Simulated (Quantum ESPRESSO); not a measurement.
# Zone-centre vibrations of LiF

Griceite (LiF) in the cubic space group Fm3̄m, with a = 3.905 Å. Zone-centre modes computed with LDA in Quantum ESPRESSO, at the computed lattice constants. Each line is drawn with a width of 12 cm⁻¹, chosen for the plot; the lines are those of transverse modes, and the longitudinal ones of polar modes lie higher.

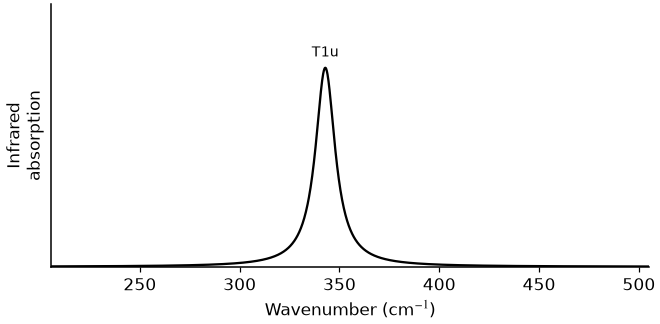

With two atoms in the primitive cell there are 3 optical modes. The two transverse ones lie at 342.9 cm⁻¹; the longitudinal one is lifted by its electric field.

Wall times in the study that this comes from, which may hold more runs than are used here (LDA, LiF, 2 atoms, k-mesh 8×8×8, cutoff 84 Ry), on shared hosts:

| program | run | hardware | wall time |
| --- | --- | --- | --- |
| Quantum ESPRESSO's pw.x | SCF | 4 MPI ranks of Intel Xeon at 2.50GHz (Skylake/Cascade Lake) | 7 s |
| Quantum ESPRESSO's ph.x | phonons by linear response | 4 MPI ranks of Intel Xeon at 2.50GHz (Skylake/Cascade Lake) | 67 s |
| Quantum ESPRESSO's dynmat.x | zone-centre modes, IR and Raman | 1 thread of Intel Xeon at 2.50GHz (Skylake/Cascade Lake) | 0.84 s |

Each time is that of one step. Some steps read the files of earlier runs, which need not all be listed here.

[This study's Quantum ESPRESSO runs used version 7.5.]
